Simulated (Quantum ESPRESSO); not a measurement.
# CdS (Greenockite): functionals and potentials for phonons, part 2 of 4

How much do the vibrations of CdS (Greenockite) move from one level of theory to another?

Quantum ESPRESSO 7.5; DFT LDA, scalar-relativistic, plane waves, GBRV ultrasoft pseudopotentials.

So far. Step 4 (Relaxing the cell and atoms): Little changed from the start: no atom moved by 0.005 Å and no cell edge by 0.1 %. Step 5 (Self-consistent run for the response): The cell stands at -0.022 GPa, close enough for phonons.

The database entry behind the starting cell differs from later determinations by our own check (about 0.35 % long), so it need not match the best structure at ambient conditions.

## Step 6: Zone-centre response

At q = 0 one unit cell holds all displacements; symmetry groups them into irreducible representations that are solved one by one. The response to a field gives ε∞ and the Born charges, which polar modes need.

The input, ph.in:

```
phonons
&inputph
   prefix = 'x'
   outdir = './tmp'
   fildyn = 'g.dyn'
   tr2_ph = 1.0d-18
   epsil = .true.
/
0.000000000000 0.000000000000 0.000000000000
```

On the command line:

```bash
$ OMP_NUM_THREADS=1 mpirun -n 4 ph.x -nk 4 -in ph.in > ph.out
```

What it wrote:

```text
[banners, grids, parts of the stress and lines that vanish by symmetry left out]
[banner, memory and clock lines left out]
Program PHONON v.7.5

     ./tmp/x.save/

     IMPORTANT: XC functional enforced from input :
     Exchange-correlation= PZ
                           (   1   1   0   0   0   0   0)
     Any further DFT definition will be discarded
     Please, verify this is what you really want

     G-vector sticks info

     Check: negative core charge=   -0.000001

     negative rho (up, down):  4.044E-02 0.000E+00
     Reading collected, re-writing distributed wavefunctions in ./tmp/

     Number and degeneracy of irreps per q-point
       N         xq(1)         xq(2)         xq(3)   N irreps
       1   0.000000000   0.000000000   0.000000000       8
        1   1   1   1   2   2   2   2

     Calculation of q =    0.0000000   0.0000000   0.0000000

     phonons

     bravais-lattice index     =            4
     lattice parameter (alat)  =       7.7063  a.u.
     unit-cell volume          =     645.6490 (a.u.)^3
     number of atoms/cell      =            4
     number of atomic types    =            2
     kinetic-energy cut-off    =      40.0000  Ry
     charge density cut-off    =     240.0000  Ry
     convergence threshold     =      1.0E-18
     beta                      =       0.7000
     number of iterations used =            4
     Exchange-correlation= PZ
                           (   1   1   0   0   0   0   0)

     celldm(1)=    7.70626  celldm(2)=    0.00000  celldm(3)=    1.62905
     celldm(4)=    0.00000  celldm(5)=    0.00000  celldm(6)=    0.00000

     crystal axes: (cart. coord. in units of alat)
               a(1) = (  1.0000  0.0000  0.0000 )
               a(2) = ( -0.5000  0.8660  0.0000 )
               a(3) = (  0.0000  0.0000  1.6291 )

     reciprocal axes: (cart. coord. in units 2 pi/alat)
               b(1) = (  1.0000  0.5774 -0.0000 )
               b(2) = (  0.0000  1.1547  0.0000 )
               b(3) = (  0.0000 -0.0000  0.6139 )

     Atoms inside the unit cell:

     Cartesian axes

     site n.  atom      mass           positions (alat units)
        1  Cd    112.4140   tau(    1) = (   -0.00000    0.57735   -0.00090  )
        2  Cd    112.4140   tau(    2) = (    0.50000    0.28868    0.81362  )
        3  S      32.0600   tau(    3) = (   -0.00000    0.57735    0.61180  )
        4  S      32.0600   tau(    4) = (    0.50000    0.28868    1.42633  )

     Computing dynamical matrix for
                    q = (   0.0000000   0.0000000   0.0000000 )

     13 Sym.Ops. (with q -> -q+G )

     G cutoff =  361.0260  (  40471 G-vectors)     FFT grid: ( 40, 40, 64)
     G cutoff =  240.6840  (  22035 G-vectors)  smooth grid: ( 32, 32, 54)
     number of k points=    21
                       cart. coord. in units 2pi/alat
        k(    1) = (   0.0000000   0.0000000   0.0000000), wk =   0.0138889
        k(    2) = (   0.0000000   0.0000000   0.1534633), wk =   0.0277778
        k(    3) = (   0.0000000   0.0000000  -0.3069266), wk =   0.0138889
        [... further k-points left out ...]

     PseudoPot. # 1 for Cd read from file:
     ./pseudo/Cd.upf
     Pseudo is Ultrasoft + core correction, Zval = 12.0

     PseudoPot. # 2 for S  read from file:
     ./pseudo/S.upf
     Pseudo is Ultrasoft + core correction, Zval =  6.0

     Mode symmetry, C_6v (6mm)  point group:

     Electric field:
     Dielectric constant
     Born effective charges as d Force / d E

     Atomic displacements:
     There are    8 irreducible representations

     Representation     1      1 modes -  To be done

     Representation     2      1 modes -  To be done

     Representation     3      1 modes -  To be done

     Representation     4      1 modes -  To be done

     Representation     5      2 modes -  To be done

     Representation     6      2 modes -  To be done

     Representation     7      2 modes -  To be done

     Representation     8      2 modes -  To be done

     Alpha used in Ewald sum =   2.2000

     negative rho (up, down):  4.044E-02 0.000E+00

     Electric Fields Calculation

      iter #   1   av.it.:   8.5
      thresh= 1.000E-02 alpha_mix =  0.700 |ddv_scf|^2 =  1.869E-07

      [... iterations left out ...]
      iter #  10   av.it.:  17.3
      thresh= 1.423E-10 alpha_mix =  0.700 |ddv_scf|^2 =  1.631E-19

     End of electric fields calculation

          Dielectric constant in cartesian axis

          (       8.000352334       0.000000000       0.000000000 )
          (      -0.000000000       8.000352334       0.000000000 )
          (       0.000000000       0.000000000       7.714292265 )

          Effective charges (d Force / dE) in cartesian axis without acoustic sum rule applied (asr)

           atom    1  Cd    Mean Z*:        2.15780
      Ex  (        2.12918       -0.00000        0.00000 )
      Ey  (        0.00000        2.12918        0.00000 )
      Ez  (        0.00000       -0.00000        2.21504 )
           atom    2  Cd    Mean Z*:        2.15780
      Ex  (        2.12918       -0.00000       -0.00000 )
      Ey  (        0.00000        2.12918       -0.00000 )
      Ez  (        0.00000       -0.00000        2.21504 )
           atom    3  S     Mean Z*:       -2.20772
      Ex  (       -2.19464        0.00000        0.00000 )
      Ey  (        0.00000       -2.19464       -0.00000 )
      Ez  (        0.00000       -0.00000       -2.23387 )
           atom    4  S     Mean Z*:       -2.20772
      Ex  (       -2.19464        0.00000       -0.00000 )
      Ey  (        0.00000       -2.19464       -0.00000 )
      Ez  (        0.00000        0.00000       -2.23387 )

          Effective charges Sum: Mean:       -0.09984
             -0.13093        0.00000        0.00000
              0.00000       -0.13093       -0.00000
             -0.00000       -0.00000       -0.03765

          Effective charges (d Force / dE) in cartesian axis with asr applied:
           atom    1  Cd    Mean Z*:        2.18276
      E*x (        2.16191       -0.00000        0.00000 )
      E*y (        0.00000        2.16191        0.00000 )
      E*z (        0.00000       -0.00000        2.22445 )
           atom    2  Cd    Mean Z*:        2.18276
      E*x (        2.16191       -0.00000       -0.00000 )
      E*y (        0.00000        2.16191       -0.00000 )
      E*z (       -0.00000        0.00000        2.22445 )
           atom    3  S     Mean Z*:       -2.18276
      E*x (       -2.16191        0.00000        0.00000 )
      E*y (        0.00000       -2.16191        0.00000 )
      E*z (       -0.00000        0.00000       -2.22445 )
           atom    4  S     Mean Z*:       -2.18276
      E*x (       -2.16191        0.00000       -0.00000 )
      E*y (        0.00000       -2.16191        0.00000 )
      E*z (       -0.00000        0.00000       -2.22445 )

     Representation #   1 mode #   1

     Self-consistent Calculation

      iter #   1   av.it.:   6.1
      thresh= 1.000E-02 alpha_mix =  0.700 |ddv_scf|^2 =  4.804E-07

      [... iterations left out ...]
      iter #   9   av.it.:  15.3
      thresh= 5.588E-10 alpha_mix =  0.700 |ddv_scf|^2 =  4.606E-19

     End of self-consistent calculation

     Convergence has been achieved

     Representation #   2 mode #   2

     Self-consistent Calculation

      iter #   1   av.it.:   6.4
      thresh= 1.000E-02 alpha_mix =  0.700 |ddv_scf|^2 =  4.983E-06

      [... iterations left out ...]
      iter #  10   av.it.:  15.4
      thresh= 3.990E-10 alpha_mix =  0.700 |ddv_scf|^2 =  8.212E-19

     End of self-consistent calculation

     Convergence has been achieved

     Representation #   3 mode #   3

     Self-consistent Calculation

      iter #   1   av.it.:   8.0
      thresh= 1.000E-02 alpha_mix =  0.700 |ddv_scf|^2 =  7.255E-05

      [... iterations left out ...]
      iter #  11   av.it.:  14.2
      thresh= 3.065E-10 alpha_mix =  0.700 |ddv_scf|^2 =  1.070E-19

     End of self-consistent calculation

     Convergence has been achieved

     Representation #   4 mode #   4

     Self-consistent Calculation

[...]
[... iterations left out ...]
[...]
End of self-consistent calculation

     Convergence has been achieved

     Representation #   5 modes #   5   6

     Self-consistent Calculation

[...]
[... iterations left out ...]
[...]
End of self-consistent calculation

     Convergence has been achieved

     Representation #   6 modes #   7   8

     Self-consistent Calculation

[...]
[... iterations left out ...]
[...]
End of self-consistent calculation

     Convergence has been achieved

     Representation #   7 modes #   9  10

     Self-consistent Calculation

      iter #   1   av.it.:   6.8
      thresh= 1.000E-02 alpha_mix =  0.700 |ddv_scf|^2 =  1.536E-06

      [... iterations left out ...]
      iter #   8   av.it.:  16.5
      thresh= 4.462E-10 alpha_mix =  0.700 |ddv_scf|^2 =  1.021E-19

     End of self-consistent calculation

     Convergence has been achieved

     Representation #   8 modes #  11  12

     Self-consistent Calculation

      iter #   1   av.it.:   6.6
      thresh= 1.000E-02 alpha_mix =  0.700 |ddv_scf|^2 =  1.655E-07

      [... iterations left out ...]
      iter #   8   av.it.:  16.9
      thresh= 3.680E-10 alpha_mix =  0.700 |ddv_scf|^2 =  5.235E-20

     End of self-consistent calculation

     Convergence has been achieved

     Number of q in the star =    1
     List of q in the star:
          1   0.000000000   0.000000000   0.000000000

          Dielectric constant in cartesian axis

          (       8.000352334       0.000000000       0.000000000 )
          (      -0.000000000       8.000352334       0.000000000 )
          (       0.000000000       0.000000000       7.714292265 )

          Effective charges (d Force / dE) in cartesian axis without acoustic sum rule applied (asr)

           atom    1  Cd    Mean Z*:        2.15780
      Ex  (        2.12918       -0.00000        0.00000 )
      Ey  (        0.00000        2.12918        0.00000 )
      Ez  (        0.00000       -0.00000        2.21504 )
           atom    2  Cd    Mean Z*:        2.15780
      Ex  (        2.12918       -0.00000       -0.00000 )
      Ey  (        0.00000        2.12918       -0.00000 )
      Ez  (        0.00000       -0.00000        2.21504 )
           atom    3  S     Mean Z*:       -2.20772
      Ex  (       -2.19464        0.00000        0.00000 )
      Ey  (        0.00000       -2.19464       -0.00000 )
      Ez  (        0.00000       -0.00000       -2.23387 )
           atom    4  S     Mean Z*:       -2.20772
      Ex  (       -2.19464        0.00000       -0.00000 )
      Ey  (        0.00000       -2.19464       -0.00000 )
      Ez  (        0.00000        0.00000       -2.23387 )

          Effective charges Sum: Mean:       -0.09984
             -0.13093        0.00000        0.00000
              0.00000       -0.13093       -0.00000
             -0.00000       -0.00000       -0.03765

          Effective charges (d Force / dE) in cartesian axis with asr applied:
           atom    1  Cd    Mean Z*:        2.18276
      E*x (        2.16191       -0.00000        0.00000 )
      E*y (        0.00000        2.16191        0.00000 )
      E*z (        0.00000       -0.00000        2.22445 )
           atom    2  Cd    Mean Z*:        2.18276
      E*x (        2.16191       -0.00000       -0.00000 )
      E*y (        0.00000        2.16191       -0.00000 )
      E*z (       -0.00000        0.00000        2.22445 )
           atom    3  S     Mean Z*:       -2.18276
      E*x (       -2.16191        0.00000        0.00000 )
      E*y (        0.00000       -2.16191        0.00000 )
      E*z (       -0.00000        0.00000       -2.22445 )
           atom    4  S     Mean Z*:       -2.18276
      E*x (       -2.16191        0.00000       -0.00000 )
      E*y (        0.00000       -2.16191        0.00000 )
      E*z (       -0.00000        0.00000       -2.22445 )

     Diagonalizing the dynamical matrix

     q = (    0.000000000   0.000000000   0.000000000 )

 **************************************************************************
     freq (    1) =      -0.230964 [THz] =      -7.704141 [cm-1]
     freq (    2) =      -0.230964 [THz] =      -7.704141 [cm-1]
     freq (    3) =      -0.223681 [THz] =      -7.461180 [cm-1]
     freq (    4) =       1.211769 [THz] =      40.420251 [cm-1]
     freq (    5) =       1.211769 [THz] =      40.420251 [cm-1]
     freq (    6) =       4.104129 [THz] =     136.899020 [cm-1]
     freq (    7) =       7.255265 [THz] =     242.009600 [cm-1]
     freq (    8) =       7.460229 [THz] =     248.846445 [cm-1]
     freq (    9) =       7.460229 [THz] =     248.846445 [cm-1]
     freq (   10) =       7.860874 [THz] =     262.210542 [cm-1]
     freq (   11) =       7.860874 [THz] =     262.210542 [cm-1]
     freq (   12) =       9.243364 [THz] =     308.325436 [cm-1]
 **************************************************************************

     Mode symmetry, C_6v (6mm)  point group:

     freq (   1-   2) =         -7.7  [cm-1]   --> E_1             I+R
     freq (   3-   3) =         -7.5  [cm-1]   --> A_1             I+R
     freq (   4-   5) =         40.4  [cm-1]   --> E_2             R
     freq (   6-   6) =        136.9  [cm-1]   --> B_1
     freq (   7-   7) =        242.0  [cm-1]   --> A_1             I+R
     freq (   8-   9) =        248.8  [cm-1]   --> E_1             I+R
     freq (  10-  11) =        262.2  [cm-1]   --> E_2             R
     freq (  12-  12) =        308.3  [cm-1]   --> B_1
```

Run time: 6.6 min. Hardware: 4 MPI ranks of Arm Neoverse V1, shared host.

Read from the output:

| Item | Value |
| --- | --- |
| miss of the charge sum rule | 0.1309 e |
| largest acoustic frequency at the zone centre before the sum rule | -7.7 cm⁻¹ |
| highest optical zone-centre mode (no LO-TO term) | 308.3 cm⁻¹ |
| lowest optical zone-centre mode | 40.42 cm⁻¹ |
| mean high-frequency dielectric constant | 7.905 |
| largest Born charge in size (third of the trace) | 2.208 e |

Born charge (rows field, columns displacement), before the sum rule (e), principal values of the symmetric part by kind of site:

| atom | atoms with these values | low | middle | high | mean |
| --- | --- | --- | --- | --- | --- |
| Cd1 | 2 | 2.13 | 2.13 | 2.21 | 2.16 |
| S3 | 2 | -2.23 | -2.19 | -2.19 | -2.21 |

In full for S3:

```
-2.19  0.00  0.00
 0.00 -2.19  0.00
 0.00  0.00 -2.23
```

High-frequency dielectric tensor:

```
8.00 0.00 0.00
0.00 8.00 0.00
0.00 0.00 7.71
```

The acoustic modes at Γ come out as far as 7.7 cm⁻¹ from zero, where they should vanish, a small numerical error; the Born charges miss their sum rule by 0.13 e, too much: mesh or cutoff is short for the field response.

## Step 7: Modes with the sum rule

A rigid shift of the crystal must cost nothing, but grids and finite bases break this; the acoustic sum rule is imposed before the matrix is diagonalised again. With Born charges the intensities follow, and the static dielectric tensor.

The input, dynmat.in:

```
&input
   fildyn = 'g.dyn'
   asr = 'crystal'
   fileig = 'dynmat.eig'
   lperm = .true.
/
```

On the command line:

```bash
$ dynmat.x -in dynmat.in > dynmat.out
```

What it wrote:

```text
[banner, memory and clock lines left out]
Program DYNMAT v.7.5

     Reading Dynamical Matrix from file g.dyn
     ...Force constants read
     ...epsilon and Z* read
     Acoustic Sum Rule: || Z*(ASR) - Z*(orig)|| =    9.447867E-02
     Acoustic Sum Rule: ||dyn(ASR) - dyn(orig)||=    7.403605E-04
     A direction for q was not specified:TO-LO splitting will be absent

     Polarizability (A^3 units)
     multiply by 0.302877 for Clausius-Mossotti correction
        53.297880   -0.000000    0.000000
         0.000000   53.297880    0.000000
         0.000000    0.000000   51.119933

     IR activities are in (D/A)^2/amu units

# mode   [cm-1]    [THz]      IR
    1     -0.00   -0.0000    0.0000
    2     -0.00   -0.0000    0.0000
    3      0.00    0.0000    0.0000
    4     40.42    1.2118    0.0000
    5     40.42    1.2118    0.0000
    6    136.90    4.1041    0.0000
    7    241.94    7.2532    9.1527
    8    248.78    7.4582    8.6453
    9    248.78    7.4582    8.6453
   10    262.21    7.8609    0.0000
   11    262.21    7.8609    0.0000
   12    308.33    9.2434    0.0000

Electronic dielectric permittivity tensor (relative, adimensional)
         8.000352   -0.000000    0.000000
         0.000000    8.000352    0.000000
         0.000000    0.000000    7.714292

 ... with zone-center polar mode contributions
        11.114237    0.000000   -0.000000
         0.000000   11.114237   -0.000000
        -0.000000   -0.000000   11.200002

[end of the log left out, with the tail of the file of modes that dynmat.x writes under the same name]
```

It took 0.47 s on 1 thread.

Numbers from this step:

```yaml
mean_static_dielectric_constant: 11.14
```

Unit eigenvectors of the mass-weighted matrix after the sum rule; no LO-TO term. Modes at Γ, with each element's share of the kinetic energy:

| mode | frequency (cm⁻¹) | symmetry | Cd % | S % |
| --- | --- | --- | --- | --- |
| 1 | 0.0 | acoustic | 78 | 22 |
| 2 | 0.0 | acoustic | 78 | 22 |
| 3 | 0.0 | acoustic | 78 | 22 |
| 4 | 40.4 | E2 | 83 | 17 |
| 5 | 40.4 | E2 | 83 | 17 |
| 6 | 136.9 | B1 | 97 | 3 |
| 7 | 241.9 | A1 | 22 | 78 |
| 8 | 248.8 | E1 | 22 | 78 |
| 9 | 248.8 | E1 | 22 | 78 |
| 10 | 262.2 | E2 | 17 | 83 |
| 11 | 262.2 | E2 | 17 | 83 |
| 12 | 308.3 | B1 | 3 | 97 |

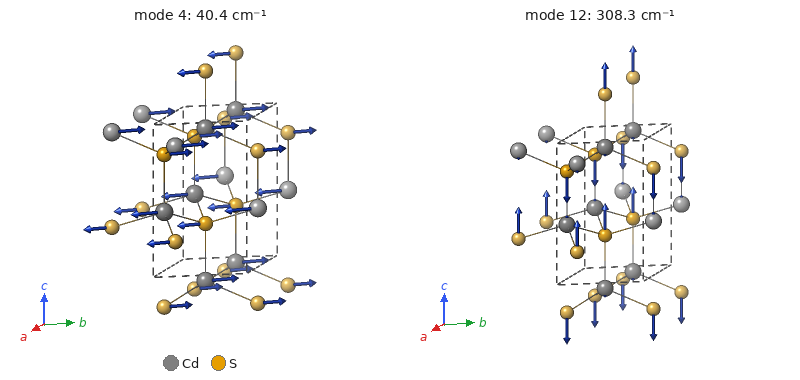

Displacement patterns of modes 4 and 12 at Γ; arrows are exaggerated. 2×1×1 cells are drawn. Some periodic images of atoms are drawn too.

Degenerate modes summed, no LO-TO term. Lines of the infrared spectrum (strongest = 100):

| position (cm⁻¹) | lines merged | label | IR intensity, relative |
| --- | --- | --- | --- |
| 40 | 2 | E2 | 0.0 |
| 137 | 1 | B1 | 0.0 |
| 242 | 1 | A1 | 53 |
| 249 | 2 | E1 | 100 |
| 262 | 2 | E2 | 0.0 |
| 308 | 1 | B1 | 0.0 |

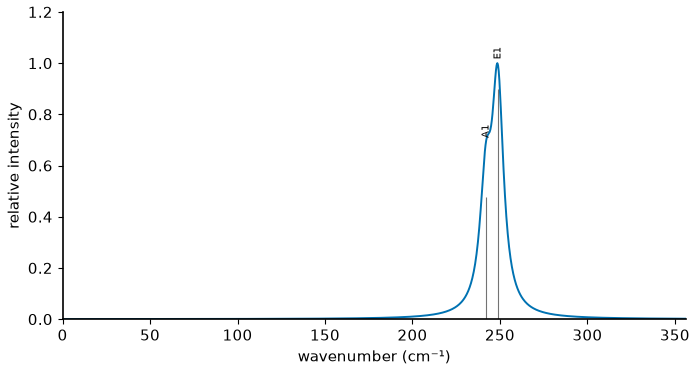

The infrared spectrum, broadened with Lorentzians of width 8 cm⁻¹; bars mark the lines.

Static dielectric tensor (ions relaxed, fixed cell):

```
11.11  0.00  0.00
 0.00 11.11  0.00
 0.00  0.00 11.20
```

The rule moves no optical mode by more than 0.1 cm⁻¹.

## Step 8: The LO-TO splitting (1 0 0)

A longitudinal polar mode sets up a macroscopic field that stiffens it; the term hangs on the direction from which q goes to zero.

The input, dynmat.in:

```
&input
   fildyn = 'g.dyn'
   asr = 'crystal'
   fileig = 'dynmat.eig'
   q(1) = 1.0
   q(2) = 0.0
   q(3) = 0.0
/
```

On the command line:

```bash
$ dynmat.x -in dynmat.in > dynmat.out
```

What it wrote:

```text
[banner, memory and clock lines left out]
Program DYNMAT v.7.5

     Reading Dynamical Matrix from file g.dyn
     ...Force constants read
     ...epsilon and Z* read
     Acoustic Sum Rule: || Z*(ASR) - Z*(orig)|| =    9.447867E-02
     Acoustic Sum Rule: ||dyn(ASR) - dyn(orig)||=    7.403605E-04

     Polarizability (A^3 units)
     multiply by 0.302877 for Clausius-Mossotti correction
        53.297880   -0.000000    0.000000
         0.000000   53.297880    0.000000
         0.000000    0.000000   51.119933

     IR activities are in (D/A)^2/amu units

# mode   [cm-1]    [THz]      IR
    1     -0.00   -0.0000    0.0000
    2      0.00    0.0000    0.0000
    3      0.00    0.0000    0.0000
    4     40.42    1.2118    0.0000
    5     40.42    1.2118    0.0000
    6    136.90    4.1041    0.0000
    7    241.94    7.2532    9.1527
    8    248.78    7.4582    8.6453
    9    262.21    7.8609    0.0000
   10    262.21    7.8609    0.0000
   11    293.22    8.7906    8.6453
   12    308.33    9.2434    0.0000

[end of the log left out, with the tail of the file of modes that dynmat.x writes under the same name]
```

It took 0.47 s on 1 thread.

This step gave:

```yaml
highest_mode_moved_by_the_lo_to_term: 293.2 cm⁻¹
```

Zone-centre frequencies as printed; negative means imaginary. Modes:

| mode | frequency (cm⁻¹) |
| --- | --- |
| 1 | 0 |
| 2 | 0 |
| 3 | 0 |
| 4 | 40.42 |
| 5 | 40.42 |
| 6 | 136.9 |
| 7 | 241.9 |
| 8 | 248.8 |
| 9 | 262.2 |
| 10 | 262.2 |
| 11 | 293.2 |
| 12 | 308.3 |

The field moves one mode, from 249 to 293 cm⁻¹; the others stay.

[end of part 2 of 4]

[Host names and launcher messages were left out of these logs when they were recorded.]

[Logs are printed without paths, hosts, clocks, repeated set-up lines and the standing remarks that a program may print on its own settings, such as how far it seeks lower states.]

[Hosts, paths, dates, database ids (printed as entryN), source tags and the programs' standing remarks are cut or masked in the printed files.]
